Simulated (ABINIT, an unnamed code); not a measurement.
## BeSe (F-43m): modes at Γ and the response to a field

Aim: the zone-centre modes of BeSe (F-43m).

Program: ABINIT 10.8.3. Level of theory: DFT PBE, scalar-relativistic, plane waves, SG15 norm-conserving pseudopotentials. Results are calculated unless marked as measured.

The database entry behind the starting cell differs from later determinations by our own check (about 1.3 % short), so it need not match the best structure at ambient conditions.

### Step 1. Starting point

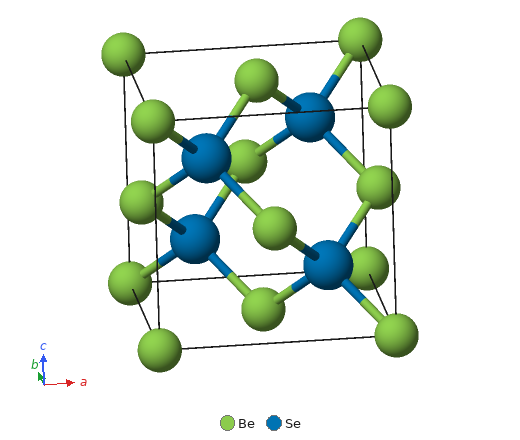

The starting structure, seen slightly off an axis (beryllium green, selenium blue). This picture shows the conventional cell, with its axes. Bonds to atoms that aren't drawn are left out. Some periodic images of atoms are drawn too.

### Step 2. A first look

A first run with smearing and empty bands tells whether the crystal has a gap, which decides between fixed occupations and smearing later on.

The input, probe.abi:

```
# ground state
tolvrs 1.0d-08
prtden 1
prtwf 1

# basis, mesh and filling
ecut 40.0
ngkpt 6 6 6
nshiftk 1
shiftk 0.0 0.0 0.0
istwfk *1
occopt 7
tsmear 0.005
nband 11
nstep 100
diemac 9.0
prtebands 0
prtgsr 0
useylm 1

# cell and atoms
acell 6.774727458 6.774727458 6.774727458
rprim 
    -0.7071067812 0.0 0.7071067812
    0.0 0.7071067812 0.7071067812
    -0.7071067812 0.7071067812 0.0
ntypat 2
znucl 4 34
natom 2
typat 1 2
xred 
    0.0 0.0 0.0
    0.25 0.25 0.25
pp_dirpath "./pseudo"
pseudos "Be.upf, Se.upf"
```

The run is started by

```bash
OMP_NUM_THREADS=1 mpirun -n 2 abinit probe.abi > probe.log
```

Numbers of over 12 decimals in the logs are rounded to 6 here.

probe.abo, the main output file:

```text
[banners, grids, parts of the stress and lines that vanish by symmetry left out]
- input  file    -> probe.abi
- output file    -> probe.abo
- root for input  files -> probei
[...]
Symmetries : space group F-4 3 m (#216); Bravais cF (face-center cubic)
[...]
mpw =        2698          nfft =       64000          nkpt =          16
[...]
== DATASET  1 ==================================================================
[...]
cutoff_energies: {ecut:  40.0, pawecutdg:  -1.0, }
[...]
ETOT  1  -22.798600806689    -2.280E+01 3.960E-02 1.622E+01
 ETOT  2  -22.816071185382    -1.747E-02 4.466E-03 4.193E-01
 ETOT  3  -22.816100259789    -2.907E-05 3.517E-04 6.203E-03
 ETOT  4  -22.816100522459    -2.627E-07 1.330E-04 5.398E-04
 ETOT  5  -22.816100556089    -3.363E-08 1.362E-04 3.509E-05
 ETOT  6  -22.816100557449    -1.360E-09 1.324E-04 1.197E-06
 ETOT  7  -22.816100557526    -7.712E-11 1.247E-04 1.642E-08
 ETOT  8  -22.816100557526     4.263E-14 1.036E-04 6.214E-10
 At SCF step    8       vres2   =  6.21E-10 < tolvrs=  1.00E-08 =>converged.
[...]
sigma(1 1)= -1.89365359E-04  sigma(3 2)=  0.00000000E+00
  sigma(2 2)= -1.89365359E-04  sigma(3 1)=  0.00000000E+00
  sigma(3 3)= -1.89365359E-04  sigma(2 1)=  0.00000000E+00
[...]
convergence: {deltae:  4.263E-14, res2:  6.214E-10, residm:  1.036E-04, diffor: null, }
etotal    :  -2.28161006E+01
[...]
sigma(1 1)= -1.89365359E-04  sigma(3 2)=  0.00000000E+00
  sigma(2 2)= -1.89365359E-04  sigma(3 1)=  0.00000000E+00
  sigma(3 3)= -1.89365359E-04  sigma(2 1)=  0.00000000E+00
[...]
- sigma(1 1)= -5.57132121E+00  sigma(3 2)=  0.00000000E+00
- sigma(2 2)= -5.57132121E+00  sigma(3 1)=  0.00000000E+00
- sigma(3 3)= -5.57132121E+00  sigma(2 1)=  0.00000000E+00
[...]
fcart     -0.0000000000E+00 -0.0000000000E+00 -0.0000000000E+00
           strten     -1.8936535911E-04 -1.8936535911E-04 -1.8936535911E-04
================================================================================

[key lines of the parts left out:]
pressure_GPa:   5.5713E+00
```

Wall time 14 s (2 MPI ranks of Arm Neoverse N1, shared host); 27 s of CPU time.

This step gave:

```
volume per atom   : 16.29 Å³
pressure          : 5.571 GPa
gap on the k-mesh : 2.512 eV
```

A gap of 2.5 eV opens on this mesh, so the crystal is taken as an insulator; the printed pressure holds the stress of the finite basis too.

### Step 3. Relaxation

The harmonic expansion starts where the forces on the atoms vanish, and stress shifts the frequencies, so cell and atoms are relaxed with tight thresholds.

The input, relax.abi:

```
# relaxation
ionmov 2
optcell 2
ecutsm 0.5
dilatmx 1.08
ntime 40
tolmxf 2.0d-06
tolvrs 1.0d-14
prtwf 0
prtden 0
chksymtnons 0

# basis, mesh and filling
ecut 40.0
ngkpt 6 6 6
nshiftk 1
shiftk 0.0 0.0 0.0
istwfk *1
occopt 1
nband 5
nstep 100
diemac 9.0
prtebands 0
prtgsr 0
useylm 1

# cell and atoms
acell 6.774727458 6.774727458 6.774727458
rprim 
    -0.7071067812 0.0 0.7071067812
    0.0 0.7071067812 0.7071067812
    -0.7071067812 0.7071067812 0.0
ntypat 2
znucl 4 34
natom 2
typat 1 2
xred 
    0.0 0.0 0.0
    0.25 0.25 0.25
pp_dirpath "./pseudo"
pseudos "Be.upf, Se.upf"
```

The run is started by

```bash
OMP_NUM_THREADS=1 mpirun -n 2 abinit relax.abi > relax.log
```

relax.abo, the main output file:

```text
[banners, grids, parts of the stress and lines that vanish by symmetry left out]
- input  file    -> relax.abi
- output file    -> relax.abo
- root for input  files -> relaxi
[...]
Symmetries : space group F-4 3 m (#216); Bravais cF (face-center cubic)
[...]
mpw =        3383          nfft =       91125          nkpt =          16
[...]
== DATASET  1 ==================================================================
[...]
cutoff_energies: {ecut:  40.0, pawecutdg:  -1.0, }
[...]
ETOT  1  -22.793042906656    -2.279E+01 3.299E-02 2.425E+01
 ETOT  2  -22.816070914700    -2.303E-02 1.043E-05 6.040E-01
 ETOT  3  -22.816097372465    -2.646E-05 4.286E-07 3.569E-02
 ETOT  4  -22.816100291386    -2.919E-06 2.426E-08 8.726E-04
 ETOT  5  -22.816100335768    -4.438E-08 3.751E-10 1.755E-05
[...]
At SCF step   11       vres2   =  1.14E-16 < tolvrs=  1.00E-14 =>converged.
[...]
sigma(1 1)= -1.89417165E-04  sigma(3 2)=  0.00000000E+00
  sigma(2 2)= -1.89417165E-04  sigma(3 1)=  0.00000000E+00
  sigma(3 3)= -1.89417165E-04  sigma(2 1)=  0.00000000E+00
[...]
convergence: {deltae: -3.624E-13, res2:  1.144E-16, residm:  5.605E-21, diffor: null, }
etotal    :  -2.28161003E+01
[...]
ETOT  1  -22.816404805509    -2.282E+01 6.168E-10 5.021E+00
[...]
At SCF step   10       vres2   =  1.72E-15 < tolvrs=  1.00E-14 =>converged.
[...]
sigma(1 1)= -1.35469087E-04  sigma(3 2)=  0.00000000E+00
  sigma(2 2)= -1.35469087E-04  sigma(3 1)=  0.00000000E+00
  sigma(3 3)= -1.35469087E-04  sigma(2 1)=  0.00000000E+00
[...]
convergence: {deltae: -5.151E-13, res2:  1.718E-15, residm:  1.113E-20, diffor: null, }
etotal    :  -2.28167113E+01
[...]
ETOT  1  -22.815311483255    -2.282E+01 4.226E-09 3.474E+01
[...]
At SCF step   11       vres2   =  3.85E-17 < tolvrs=  1.00E-14 =>converged.
[...]
sigma(1 1)= -8.39773022E-06  sigma(3 2)=  0.00000000E+00
  sigma(2 2)= -8.39773022E-06  sigma(3 1)=  0.00000000E+00
  sigma(3 3)= -8.39773022E-06  sigma(2 1)=  0.00000000E+00
[...]
convergence: {deltae:  3.553E-15, res2:  3.850E-17, residm:  2.873E-21, diffor: null, }
etotal    :  -2.28174268E+01
[...]
ETOT  1  -22.817420010931    -2.282E+01 5.560E-11 1.603E-01
[...]
At SCF step   10       vres2   =  9.13E-17 < tolvrs=  1.00E-14 =>converged.
[...]
sigma(1 1)= -4.34855502E-07  sigma(3 2)=  0.00000000E+00
  sigma(2 2)= -4.34855502E-07  sigma(3 1)=  0.00000000E+00
  sigma(3 3)= -4.34855502E-07  sigma(2 1)=  0.00000000E+00
[...]
convergence: {deltae:  9.948E-14, res2:  9.132E-17, residm:  1.135E-21, diffor: null, }
etotal    :  -2.28174300E+01
[...]
ETOT  1  -22.817429971178    -2.282E+01 7.681E-12 4.798E-04
[...]
ETOT  7  -22.817430001101     4.690E-13 3.779E-18 9.638E-13
 ETOT  8  -22.817430001102    -6.359E-13 1.263E-19 5.233E-15
 At SCF step    8       vres2   =  5.23E-15 < tolvrs=  1.00E-14 =>converged.
[...]
sigma(1 1)= -1.51710769E-09  sigma(3 2)=  0.00000000E+00
  sigma(2 2)= -1.51710769E-09  sigma(3 1)=  0.00000000E+00
  sigma(3 3)= -1.51710769E-09  sigma(2 1)=  0.00000000E+00
[...]
convergence: {deltae: -6.359E-13, res2:  5.233E-15, residm:  1.263E-19, diffor: null, }
etotal    :  -2.28174300E+01
[...]
At Broyd/MD step   5, gradients are converged :
[...]
sigma(1 1)= -1.51710769E-09  sigma(3 2)=  0.00000000E+00
  sigma(2 2)= -1.51710769E-09  sigma(3 1)=  0.00000000E+00
  sigma(3 3)= -1.51710769E-09  sigma(2 1)=  0.00000000E+00
[...]
- sigma(1 1)= -4.46348492E-05  sigma(3 2)=  0.00000000E+00
- sigma(2 2)= -4.46348492E-05  sigma(3 1)=  0.00000000E+00
- sigma(3 3)= -4.46348492E-05  sigma(2 1)=  0.00000000E+00
[...]
fcart     -0.0000000000E+00 -0.0000000000E+00 -0.0000000000E+00
           strten     -1.5171076899E-09 -1.5171076899E-09 -1.5171076886E-09
================================================================================

[key lines of the parts left out:]
pressure_GPa:   4.4635E-05
Total energy (etotal) [Ha]= -2.28174300011018E+01
```

Elapsed: 54 s, on 2 MPI ranks.

Relaxation path:

```csv
step,energy less that of the first step (eV),largest force (eV/Å),volume (Å³)
1,0.0000,0.0000,32.58
2,-0.0166,0.0000,33.14
3,-0.0361,0.0000,34.66
4,-0.0362,0.0000,34.77
5,-0.0362,0.0000,34.77
```

| conventional cell, symmetrised | before | after | change |
| --- | --- | --- | --- |
| a (Å) | 5.070 | 5.181 | +2.2 % |
| b (Å) | 5.070 | 5.181 | +2.2 % |
| c (Å) | 5.070 | 5.181 | +2.2 % |
| volume (Å³/atom) | 16.29 | 17.39 | +6.7 % |

Final coordinates:

```cif
data_structure
_symmetry_space_group_name_H-M 'P 1'
_symmetry_Int_Tables_number 1
_cell_length_a 3.6638
_cell_length_b 3.6638
_cell_length_c 3.6638
_cell_angle_alpha 60.000
_cell_angle_beta 60.000
_cell_angle_gamma 60.000
_cell_volume 34.77
loop_
_atom_site_label
_atom_site_type_symbol
_atom_site_fract_x
_atom_site_fract_y
_atom_site_fract_z
_atom_site_occupancy
Be1 Be 0.00000 0.00000 0.00000 1
Se2 Se 0.25000 0.25000 0.25000 1
```

Numbers from this step:

| Property | Result |
| --- | --- |
| volume per atom | 17.39 Å³ |
| pressure | 4.46e-5 GPa |

The volume changes by +6.7 % in this run and stands +6.7 % from the first cell.

### Step 4. Self-consistent run for the response

First-order wavefunctions inherit every error of the ground state, hence the very tight tolvrs.

The input, gs.abi:

```
# ground state
tolvrs 1.0d-16
prtden 1
prtwf 1

# basis, mesh and filling
ecut 40.0
ngkpt 8 8 8
nshiftk 1
shiftk 0.0 0.0 0.0
istwfk *1
occopt 1
nband 5
nstep 100
diemac 9.0
prtebands 0
prtgsr 0
useylm 1

# cell and atoms
acell 6.923491482 6.923491482 6.923491482
rprim 
    -0.7071067812 0.0 0.7071067812
    0.0 0.7071067812 0.7071067812
    -0.7071067812 0.7071067812 0.0
ntypat 2
znucl 4 34
natom 2
typat 1 2
xred 
    0.0 0.0 0.0
    0.25 0.25 0.25
pp_dirpath "./pseudo"
pseudos "Be.upf, Se.upf"
```

The run is started by

```bash
OMP_NUM_THREADS=1 mpirun -n 2 abinit gs.abi > gs.log
```

gs.abo, the main output file:

```text
[banners, grids, parts of the stress and lines that vanish by symmetry left out]
- input  file    -> gs.abi
- output file    -> gs.abo
- root for input  files -> gsi
[...]
Symmetries : space group F-4 3 m (#216); Bravais cF (face-center cubic)
[...]
mpw =        2874          nfft =       64000          nkpt =          29
[...]
== DATASET  1 ==================================================================
[...]
cutoff_energies: {ecut:  40.0, pawecutdg:  -1.0, }
[...]
ETOT  1  -22.804348193398    -2.280E+01 5.740E-02 1.366E+01
 ETOT  2  -22.817527216120    -1.318E-02 8.848E-05 4.915E-01
 ETOT  3  -22.817567815349    -4.060E-05 7.704E-07 3.476E-02
 ETOT  4  -22.817571242584    -3.427E-06 3.360E-08 7.123E-04
 ETOT  5  -22.817571271237    -2.865E-08 2.917E-10 3.838E-05
[...]
ETOT 11  -22.817571272444     2.416E-13 7.191E-21 2.722E-16
 ETOT 12  -22.817571272444    -3.837E-13 5.140E-23 1.423E-18
 At SCF step   12       vres2   =  1.42E-18 < tolvrs=  1.00E-16 =>converged.
[...]
sigma(1 1)=  1.24493474E-06  sigma(3 2)=  0.00000000E+00
  sigma(2 2)=  1.24493474E-06  sigma(3 1)=  0.00000000E+00
  sigma(3 3)=  1.24493474E-06  sigma(2 1)=  0.00000000E+00
[...]
convergence: {deltae: -3.837E-13, res2:  1.423E-18, residm:  5.140E-23, diffor: null, }
etotal    :  -2.28175713E+01
[...]
sigma(1 1)=  1.24493474E-06  sigma(3 2)=  0.00000000E+00
  sigma(2 2)=  1.24493474E-06  sigma(3 1)=  0.00000000E+00
  sigma(3 3)=  1.24493474E-06  sigma(2 1)=  0.00000000E+00
[...]
- sigma(1 1)=  3.66272447E-02  sigma(3 2)=  0.00000000E+00
- sigma(2 2)=  3.66272447E-02  sigma(3 1)=  0.00000000E+00
- sigma(3 3)=  3.66272447E-02  sigma(2 1)=  0.00000000E+00
[...]
fcart     -0.0000000000E+00 -0.0000000000E+00 -0.0000000000E+00
           strten      1.2449347429E-06  1.2449347429E-06  1.2449347429E-06
================================================================================

[key lines of the parts left out:]
pressure_GPa:  -3.6627E-02
```

Elapsed: 18 s, on 2 MPI ranks.

This step gave:

```yaml
pressure: -0.03663 GPa
```

The cell stands at -0.037 GPa, close enough for phonons.

### Step 5. The gap at rest

Empty bands on the ground state's density check that the gap assumed so far is there in this cell.

The input, gap.abi:

```
# empty bands on the ground state's density
iscf -2
getden_filepath "gso_DEN"
tolwfr 1.0d-12
nbdbuf 2
prtwf 0

# basis, mesh and filling
ecut 40.0
ngkpt 8 8 8
nshiftk 1
shiftk 0.0 0.0 0.0
istwfk *1
occopt 1
nband 9
nstep 100
diemac 9.0
prtebands 0
prtgsr 0
useylm 1

# cell and atoms
acell 6.923491482 6.923491482 6.923491482
rprim 
    -0.7071067812 0.0 0.7071067812
    0.0 0.7071067812 0.7071067812
    -0.7071067812 0.7071067812 0.0
ntypat 2
znucl 4 34
natom 2
typat 1 2
xred 
    0.0 0.0 0.0
    0.25 0.25 0.25
pp_dirpath "./pseudo"
pseudos "Be.upf, Se.upf"
```

The run is started by

```bash
OMP_NUM_THREADS=1 mpirun -n 2 abinit gap.abi > gap.log
```

gap.abo, the main output file:

```text
[banners, grids, parts of the stress and lines that vanish by symmetry left out]
- input  file    -> gap.abi
- output file    -> gap.abo
- root for input  files -> gapi
[...]
Symmetries : space group F-4 3 m (#216); Bravais cF (face-center cubic)
[...]
mpw =        2874          nfft =       64000          nkpt =          29
[...]
== DATASET  1 ==================================================================
[...]
cutoff_energies: {ecut:  40.0, pawecutdg:  -1.0, }
[...]
-outvars: echo values of variables after computation
            acell      6.9234914820E+00  6.9234914820E+00  6.9234914820E+00 Bohr
================================================================================
```

The job ended after 12 s (2 MPI ranks).

This step gave:

* gap on the k-mesh: 2.659 eV

In this cell the gap on the mesh is 2.7 eV, indirect (smallest direct 4.2 eV), so fixed occupations hold.

### Step 6. Linear response at Γ

The derivative of the wavefunctions by k comes first, since the response to a field is built on it; then the field and the displacements that symmetry doesn't supply are solved at q = 0.

It reads the wavefunctions written in step 4.

The input, dfpt_gamma.abi:

```
ndtset 2

# common to the responses
getwfk_filepath "gso_WFK"
kptopt 2
nqpt 1
qpt 0.0 0.0 0.0
asr 0
chneut 0

# d/dk
rfelfd1 2
rfdir1 1 1 1
iscf1 -3
tolwfr1 1.0d-20

# displacements, field
rfphon2 1
rfatpol2 1 2
rfdir2 1 1 1
rfelfd2 3
getddk2 1
tolvrs2 1.0d-10
prtwf2 0

# basis, mesh and filling
ecut 40.0
ngkpt 8 8 8
nshiftk 1
shiftk 0.0 0.0 0.0
istwfk *1
occopt 1
nband 5
nstep 100
diemac 9.0
prtebands 0
prtgsr 0
useylm 1

# cell and atoms
acell 6.923491482 6.923491482 6.923491482
rprim 
    -0.7071067812 0.0 0.7071067812
    0.0 0.7071067812 0.7071067812
    -0.7071067812 0.7071067812 0.0
ntypat 2
znucl 4 34
natom 2
typat 1 2
xred 
    0.0 0.0 0.0
    0.25 0.25 0.25
pp_dirpath "./pseudo"
pseudos "Be.upf, Se.upf"
```

The run is started by

```bash
OMP_NUM_THREADS=1 mpirun -n 2 abinit dfpt_gamma.abi > dfpt_gamma.log
```

dfpt_gamma.abo, the main output file:

```text
[banners, grids, parts of the stress and lines that vanish by symmetry left out]
- input  file    -> dfpt_gamma.abi
- output file    -> dfpt_gamma.abo
- root for input  files -> dfpt_gammai
[...]
DATASET    1 : space group F-4 3 m (#216); Bravais cF (face-center cubic)
[...]
nfft =       64000          nkpt =         260
[...]
DATASET    2 : space group F-4 3 m (#216); Bravais cF (face-center cubic)
[...]
nfft =       64000          nkpt =         260
[...]
== DATASET  1 ==================================================================
[...]
cutoff_energies: {ecut:  40.0, pawecutdg:  -1.0, }
[...]
- 34.00000   6.00000  150415                  znucl, zion, pspdat
[...]
Perturbation : derivative vs k along direction   1
[...]
-ETOT  1  -14.438425273654     -1.444E+01 1.589E-01 0.000E+00
 ETOT  2  -14.448789779473     -1.036E-02 4.154E-04 0.000E+00
 ETOT  3  -14.448797938837     -8.159E-06 1.867E-06 0.000E+00
 ETOT  4  -14.448797954703     -1.587E-08 5.788E-09 0.000E+00
 ETOT  5  -14.448797954748     -4.470E-11 2.675E-11 0.000E+00
[...]
At SCF step   10   max residual=  9.98E-21 < tolwfr=  1.00E-20 =>converged.
[...]
Perturbation : derivative vs k along direction   2
[...]
-ETOT  1  -14.438451171001     -1.444E+01 1.709E-01 0.000E+00
[...]
At SCF step   10   max residual=  9.98E-21 < tolwfr=  1.00E-20 =>converged.
[...]
Perturbation : derivative vs k along direction   3
[...]
-ETOT  1  -14.438425272401     -1.444E+01 1.589E-01 0.000E+00
[...]
At SCF step   10   max residual=  9.98E-21 < tolwfr=  1.00E-20 =>converged.
[...]
1        1       2.0756660786    0.0000000000
     1        2      -1.0378330393    0.0000000000
     1        3      -1.0378330393   -0.0000000000
     2        1      -1.0378330393    0.0000000000
     2        2       2.0756660786   -0.0000000000
     2        3       1.0378330393    0.0000000000
     3        1      -1.0378330393   -0.0000000000
     3        2       1.0378330393    0.0000000000
     3        3       2.0756660786    0.0000000000
[...]
== DATASET  2 ==================================================================
[...]
cutoff_energies: {ecut:  40.0, pawecutdg:  -1.0, }
[...]
Perturbation : displacement of atom   1   along direction   1
[...]
-ETOT  1   5.185409     -1.938E+03 4.322E+01 1.128E+03
[...]
At SCF step    9       vres2   =  9.16E-11 < tolvrs=  1.00E-10 =>converged.
[...]
Perturbation : displacement of atom   2   along direction   1
[...]
-ETOT  1   3.777000     -2.150E+02 1.258E+00 6.374E+02
[...]
At SCF step    9       vres2   =  5.25E-11 < tolvrs=  1.00E-10 =>converged.
[...]
Perturbation : homogeneous electric field along direction   1
[...]
-ETOT  1  -109.74905532715     -1.097E+02 5.414E+00 3.435E+04
[...]
ETOT  9  -117.63797716120     -1.238E-11 6.523E-14 2.651E-09
 ETOT 10  -117.63797716120     -4.832E-13 9.611E-16 3.251E-11
 At SCF step   10       vres2   =  3.25E-11 < tolvrs=  1.00E-10 =>converged.
[...]
Dielectric tensor, in cartesian coordinates,
[...]
1    4   1    4         6.0991319705        -0.0000000000
   1    4   2    4        -0.0000000000        -0.0000000000
   1    4   3    4         0.0000000000        -0.0000000000
   2    4   1    4        -0.0000000000        -0.0000000000
   2    4   2    4         6.0991319705        -0.0000000000
   2    4   3    4        -0.0000000000        -0.0000000000
   3    4   1    4         0.0000000000        -0.0000000000
   3    4   2    4        -0.0000000000        -0.0000000000
   3    4   3    4         6.0991319705        -0.0000000000
  Effective charges, in cartesian coordinates,
[...]
1    1   1    4         1.5647027532         0.0000000000
   2    1   1    4         0.0000000000         0.0000000000
   3    1   1    4        -0.0000000000         0.0000000000
   1    2   1    4        -1.5776359038         0.0000000000
   2    2   1    4        -0.0000000000         0.0000000000
[...]
Effective charges, in cartesian coordinates,
[...]
2    4   1    2        -0.0000000000         0.0000000000
   3    4   1    2         0.0000000000         0.0000000000
   1    4   2    2        -0.0000000000         0.0000000000
   2    4   2    2        -1.5776358657         0.0000000000
   3    4   2    2         0.0000000000         0.0000000000
   1    4   3    2         0.0000000000         0.0000000000
   2    4   3    2        -0.0000000000         0.0000000000
   3    4   3    2        -1.5776358657         0.0000000000
  Phonon wavevector (reduced coordinates) :  0.00000  0.00000  0.00000
 Phonon energies in Hartree :
[...]
Phonon frequencies in cm-1    :
-  3.951635E+00  3.951635E+00  3.951635E+00  4.924612E+02  4.924612E+02
-  4.924612E+02
  Phonon at Gamma, with non-analyticity in the
[...]
Phonon energies in Hartree :
[...]
Phonon frequencies in cm-1    :
-  3.951635E+00  3.951635E+00  3.993789E+00  4.924612E+02  4.924612E+02
-  5.593365E+02
  Phonon at Gamma, with non-analyticity in the
[...]
Phonon energies in Hartree :
[...]
Phonon frequencies in cm-1    :
-  3.951635E+00  3.951635E+00  3.993789E+00  4.924612E+02  4.924612E+02
-  5.593365E+02
  Phonon at Gamma, with non-analyticity in the
[...]
Phonon energies in Hartree :
[...]
Phonon frequencies in cm-1    :
-  3.951635E+00  3.951635E+00  3.993789E+00  4.924612E+02  4.924612E+02
-  5.593365E+02
[...]
fcart2     0.0000000000E+00  0.0000000000E+00  0.0000000000E+00
           strten2     0.0000000000E+00  0.0000000000E+00  0.0000000000E+00
================================================================================
```

Wall time 8.2 min (2 MPI ranks); 16 min of CPU time.

Numbers from this step:

```
miss of the charge sum rule                                       : 0.01293 e
largest acoustic frequency at the zone centre before the sum rule : 3.95 cm⁻¹
highest optical zone-centre mode (no LO-TO term)                  : 492.5 cm⁻¹
lowest optical zone-centre mode                                   : 492.5 cm⁻¹
mean high-frequency dielectric constant                           : 6.099
largest Born charge in size (third of the trace)                  : 1.578 e
```

Born charge (rows field, columns displacement), before the sum rule (e), principal values of the symmetric part by kind of site:

| atom | atoms with these values | low | middle | high | mean |
| --- | --- | --- | --- | --- | --- |
| Be1 | 1 | 1.56 | 1.56 | 1.56 | 1.56 |
| Se2 | 1 | -1.58 | -1.58 | -1.58 | -1.58 |

In full for Se2:

```
-1.58  0.00  0.00
 0.00 -1.58  0.00
 0.00  0.00 -1.58
```

High-frequency dielectric tensor:

```
6.10 0.00 0.00
0.00 6.10 0.00
0.00 0.00 6.10
```

The acoustic modes at Γ come out as far as 4.0 cm⁻¹ from zero, where they should vanish, a small numerical error; the Born charges miss their sum rule by 0.013 e, which is good.

(Part 1 of 3 ends here.)

[Host names and launcher messages were left out of these logs when they were recorded.]

[Logs are printed without paths, hosts, clocks, repeated set-up lines and the standing remarks that a program may print on its own settings, such as how far it seeks lower states.]

[Hosts, paths, dates, database ids (printed as entryN), source tags and the programs' standing remarks are cut or masked in the printed files.]
